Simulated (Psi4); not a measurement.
# A workflow on C2H6OS (dimethyl sulfoxide)

Aim: a structure relaxation (PBE-D3(BJ)/def2-SVP), then vibrational wavenumbers of C2H6OS (dimethyl sulfoxide). 

Program for the calculation: Psi4 1.11.

**Experimental background.**

NIST CCCBDB quotes, for the gas: dipole moment 3.96 D.

How close the calculation comes is told below.

## 1. The structure to begin with

C2H6OS: 10 atoms, total charge 0, spin state singlet. SMILES: `CS(C)=O`. Geometry: relaxed at PBE0-D4/def2-TZVP. The run starts from this shape.

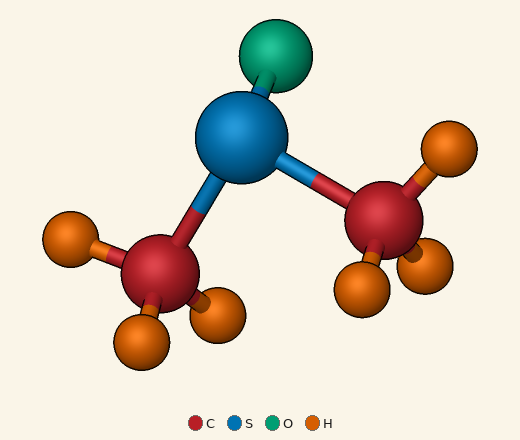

The structure, seen from a chosen angle (carbon red, sulfur blue, oxygen teal, hydrogen orange).

## 2. A geometry optimisation at PBE-D3(BJ)/def2-SVP (density fitting) (run 1)

File c2h6os.xyz:

```xyz
10
C2H6OS
C     -0.538550     1.024850    -0.710330
S      0.372860    -0.522470    -0.813650
C      0.684560    -0.688070     0.950140
O     -0.608280    -1.572080    -1.173760
H     -0.871540     1.260960    -1.720890
H     -1.402420     0.887630    -0.057570
H      0.113550     1.818420    -0.341200
H     -0.268360    -0.698370     1.482150
H      1.320930     0.128790     1.295130
H      1.197260    -1.639630     1.089980
```

File run.py:

```python
import psi4

psi4.set_memory('1600 MB')
psi4.set_num_threads(1)
psi4.core.set_output_file('c2h6os.out', False)

with open('c2h6os.xyz') as f:
    atoms = ''.join(f.readlines()[2:])
geom = psi4.geometry('0 1\n' + atoms + '')

psi4.set_options({
    'basis': 'def2-SVP',
    'reference': 'rks',
    'geom_maxiter': 60,
})

result, w = psi4.optimize("pbe-d3bj2b", molecule=geom, return_wfn=True)
print(f'pbe-d3bj2b energy: {result:.10f} Eh')
print(geom.to_string(dtype='xyz', units='Angstrom'))
```

Run with:

```bash
python run.py
```

c2h6os.out:

```text
[...]
  Running in c1 symmetry.
[...]
  Nuclear repulsion =  185.060626188869293
[...]
  Multiplicity = 1
[...]
  Nalpha       = 21
  Nbeta        = 21
[...]
    Number of basis functions: 90
[...]
   @DF-RKS iter   1:  -552.04145483704383    3.32875e-01   1.18883e-02 DIIS/ADIIS
[...]
   @DF-RKS iter   7:  -552.58869196473654   -5.68434e-13   3.35268e-09 DIIS
[...]
    Orbital Energies [Eh]
    ---------------------
    Doubly Occupied:
       1A    -88.127581     2A    -18.705691     3A     -9.924496
       4A     -9.924453     5A     -7.760194     6A     -5.787209
       7A     -5.786143     8A     -5.779439     9A     -0.904572
      10A     -0.706712    11A     -0.641804    12A     -0.536856
      13A     -0.414897    14A     -0.408187    15A     -0.403741
      16A     -0.374930    17A     -0.349657    18A     -0.343877
      19A     -0.305343    20A     -0.217963    21A     -0.182167
[...]
  @DF-RKS Final Energy:  -552.58869196473654
   => Energetics <=
    Nuclear Repulsion Energy =            180.8532117507230623
    One-Electron Energy =               -1118.3307372169197151
    Two-Electron Energy =                 431.8488035947897288
    DFT Exchange-Correlation Energy =     -46.9526484139147797
    Empirical Dispersion Energy =          -0.0073216794148507
    VV10 Nonlocal Energy =                  0.0000000000000000
    Total Energy =                       -552.5886919647365403
[...]
 Multipole Moments:
 ------------------------------------------------------------------------------------
     Multipole            Electronic (a.u.)      Nuclear  (a.u.)        Total (a.u.)
 ------------------------------------------------------------------------------------
 L = 1.  Multiply by 2.5417464519 to convert [e a0] to [Debye]
 Dipole X            :          0.7726225           -0.2363546            0.5362678
 Dipole Y            :         -3.2255174            4.3101174            1.0846000
 Dipole Z            :         -3.8968125            4.6209005            0.7240879
 Magnitude           :                                                    1.4100509
[...]
  -Total Gradient:
     Atom            X                  Y                   Z
    ------   -----------------  -----------------  -----------------
       1       -0.000030595332    -0.000050883826    -0.000021804936
       2        0.000062249121     0.000094208887     0.000052523388
       3       -0.000036593623    -0.000044125952    -0.000028550016
       4       -0.000117999708    -0.000111007578    -0.000027723847
       5       -0.000012617280    -0.000037296039    -0.000012249968
       6       -0.000003008138    -0.000006635472    -0.000012046891
       7        0.000000818920    -0.000041094685    -0.000026900493
       8        0.000001689831    -0.000012417095    -0.000005516485
       9       -0.000008090260    -0.000028320678    -0.000039605924
      10       -0.000022267822    -0.000024066904    -0.000025716197
[...]
    Final optimized geometry and variables:
    Molecular point group: c1
    Full point group: C1
    Geometry (in Angstrom), charge = 0, multiplicity = 1:
    C           -0.602754234748     1.524515962663    -0.195188625498
    S            0.332983575055    -0.064914309142    -0.312188633761
    C            0.647020516504    -0.226388197288     1.501889332002
    O           -0.682551722981    -1.134321401812    -0.667655216947
    H           -0.952360072597     1.744246336169    -1.221439713702
    H           -1.472677423637     1.363683757886     0.471346752862
    H            0.050633456898     2.340436029697     0.171724455023
    H           -0.331268405566    -0.235262618610     2.021287352230
    H            1.296956063594     0.594446392664     1.863940639627
    H            1.150721787219    -1.202300422627     1.634471371522
[...]
```

On the terminal:

```text
Some dependencies such as QCElemental have not yet finished migration to pydantic v2. If issues are encountered please downgrade pydantic or upgrade QCElemental as appropriate
Optimizer: Optimization complete!
pbe-d3bj2b energy: -552.5886919647 Eh
10
0 1 C2H6OS
C                    -0.602754234748     1.524515962663    -0.195188625498
S                     0.332983575055    -0.064914309142    -0.312188633761
C                     0.647020516504    -0.226388197288     1.501889332002
O                    -0.682551722981    -1.134321401812    -0.667655216947
H                    -0.952360072597     1.744246336169    -1.221439713702
H                    -1.472677423637     1.363683757886     0.471346752862
H                     0.050633456898     2.340436029697     0.171724455023
H                    -0.331268405566    -0.235262618610     2.021287352230
H                     1.296956063594     0.594446392664     1.863940639627
H                     1.150721787219    -1.202300422627     1.634471371522
```

Wall time 65 s (1 thread of AMD EPYC 7R43 (Zen 3), shared host); peak memory 0.76 GiB.

The path in brief:

```csv
step,energy from the first frame kept (eV),largest force (eV/Å)
0,0.0000,2.0319
1,-0.0958,0.6362
2,-0.1034,0.1546
3,-0.1046,0.0501
4,-0.1048,0.0205
5,-0.1048,0.0085
```

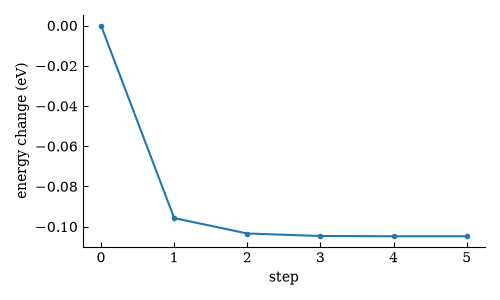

Energy along the run.

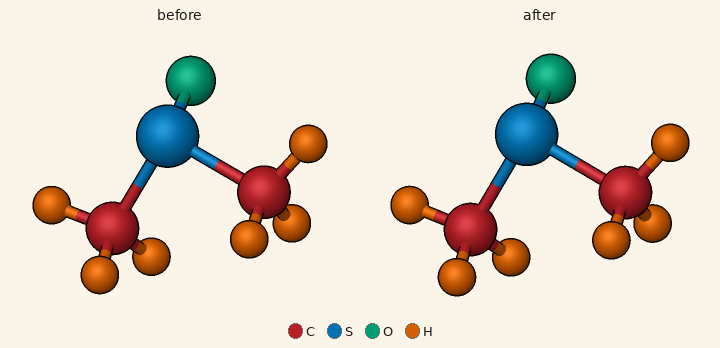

Before and after, at one scale.

After the run. Bond lengths: C1–S2 1.848 Å, S2–C3 1.848 Å, S2–O4 1.517 Å, C1–H5 1.106 Å, C1–H6 1.108 Å, C1–H7 1.108 Å, C3–H8 1.108 Å, C3–H9 1.108 Å, C3–H10 1.106 Å. Some angles: C1–S2–C3 95.7°, C1–S2–O4 106.4°, C3–S2–O4 106.4°, S2–C1–H5 105.8°, S2–C1–H6 108.1°, S2–C1–H7 110.8°, S2–C3–H8 108.1°, S2–C3–H9 110.8°, S2–C3–H10 105.8°, H5–C1–H6 109.8°.

## 3. The harmonic vibrations at PBE-D3(BJ)/def2-SVP (density fitting) (run 2)

File c2h6os.inp:

```
memory 1600 MB

molecule geom {
  0 1
  C     -0.551046     1.062588    -0.709831
  S      0.384692    -0.526842    -0.826831
  C      0.698729    -0.688316     0.987247
  O     -0.630844    -1.596249    -1.182298
  H     -0.900652     1.282318    -1.736082
  H     -1.420969     0.901756    -0.043296
  H      0.102342     1.878508    -0.342918
  H     -0.279560    -0.697191     1.506645
  H      1.348664     0.132518     1.349298
  H      1.202430    -1.664228     1.119829
  units angstrom
}

set t 900.0
set rotational_symmetry_number 1

frequency('pbe-d3(bj)/def2-SVP')
```

Run with:

```bash
psi4 c2h6os.inp c2h6os.out -n 1
```

c2h6os.out (excerpt; [...] marks lines left out):

```text
[...]
  Running in c1 symmetry.
[...]
  Nuclear repulsion =  180.853203544874219
[...]
  Multiplicity = 1
[...]
  Nalpha       = 21
  Nbeta        = 21
[...]
    Number of basis functions: 90
[...]
   @DF-RKS iter   1:  -552.04355716236500    1.60846e-01   1.18562e-02 DIIS/ADIIS
[...]
   @DF-RKS iter  13:  -552.58869133699022   -1.70530e-12   2.05743e-09 DIIS
[...]
  @DF-RKS Final Energy:  -552.58869133699022
   => Energetics <=
    Nuclear Repulsion Energy =            180.8519722439087900
    One-Electron Energy =               -1118.3282097517212605
    Two-Electron Energy =                 431.8473769990109759
    DFT Exchange-Correlation Energy =     -46.9525092598402907
    Empirical Dispersion Energy =          -0.0073215683483594
    VV10 Nonlocal Energy =                  0.0000000000000000
    Total Energy =                       -552.5886913369902231
[...]
 Multipole Moments:
[...]
  -Total Gradient:
     Atom            X                  Y                   Z
    ------   -----------------  -----------------  -----------------
       1       -0.000025950162    -0.000048843856     0.000009261617
       2        0.000057817562    -0.000053099852     0.000066997804
       3       -0.000168099752    -0.000379906017    -0.000123639138
       4       -0.000129037811    -0.000104139369    -0.000066696688
       5       -0.000006430786    -0.000045106864    -0.000013968148
       6       -0.000003647990    -0.000005071354    -0.000011970536
       7       -0.000002015983    -0.000036790935    -0.000027592246
       8        0.000008348186     0.000072132949     0.000007451556
       9        0.000162262848     0.000247858988     0.000190321480
      10       -0.000060524735     0.000092274375    -0.000178533070
[...]
  ==> Harmonic Vibrational Analysis <==
[...]
  Freq [cm^-1]                 169.5389            218.2594            269.1024
[...]
  IR activ [km/mol]             0.0039              0.8743              0.7088
[...]
  Freq [cm^-1]                 330.7198            353.2146            596.9561
[...]
  IR activ [km/mol]             7.5779              5.9292             12.6903
[...]
  Freq [cm^-1]                1220.0737           1246.0033           1360.1674
[...]
  Freq [cm^-1]                1373.9530           1377.6671           1396.5748
[...]
  Freq [cm^-1]                2973.4296           2973.9773           3100.9199
[...]
  Freq [cm^-1]                3103.0066           3108.8206           3109.3528
[...]
```

Standard output:

```text
Warning: used thermodynamics relations inappropriate for low-frequency modes: ['169.5389' '218.2594' '269.1024' '330.7198' '353.2146' '596.9561'
 '615.7659']
```

It took 12 min on 1 thread of AMD EPYC 7R43 (Zen 3), shared host; peak memory 0.73 GiB.

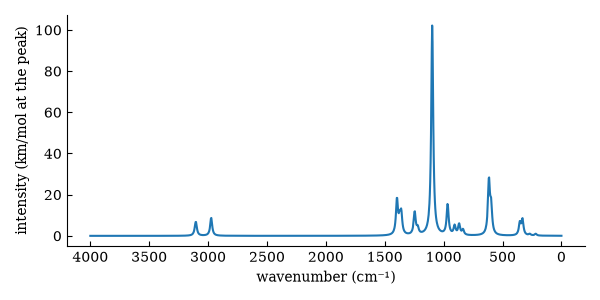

Harmonic infrared spectrum, unscaled, lines broadened by 10 cm⁻¹.

## 4. Results

```
                                                                          quantity              value
                               run 1, PBE-D3(BJ)/def2-SVP: total energy at the end      -552.58869 Eh
                                         run 1, PBE-D3(BJ)/def2-SVP: dipole moment             3.58 D
                                           run 1, PBE-D3(BJ)/def2-SVP: HOMO energy           -4.96 eV
                                           run 1, PBE-D3(BJ)/def2-SVP: LUMO energy            0.23 eV
                                         run 1, PBE-D3(BJ)/def2-SVP: HOMO–LUMO gap            5.19 eV
                                     run 1, PBE-D3(BJ)/def2-SVP: dispersion energy      -19.22 kJ/mol
                            run 2, PBE-D3(BJ)/def2-SVP: lowest harmonic wavenumber           170 cm⁻¹
                           run 2, PBE-D3(BJ)/def2-SVP: highest harmonic wavenumber          3109 cm⁻¹
                                     run 2, PBE-D3(BJ)/def2-SVP: zero-point energy       200.8 kJ/mol
run 2, PBE-D3(BJ)/def2-SVP: ideal-gas entropy at 900 K (symmetry number 1 as used)  108.2 cal/(mol K)
```

**Reading.** The optimisation (run 1, PBE-D3(BJ)/def2-SVP) took 6 steps and changed the energy by -0.105 eV. All 24 modes (run 2, PBE-D3(BJ)/def2-SVP) are real, so the shape is a minimum at this level. The measured dipole moment is 3.96 D (NIST CCCBDB); the computed value is 0.38 D (9 %) too low.
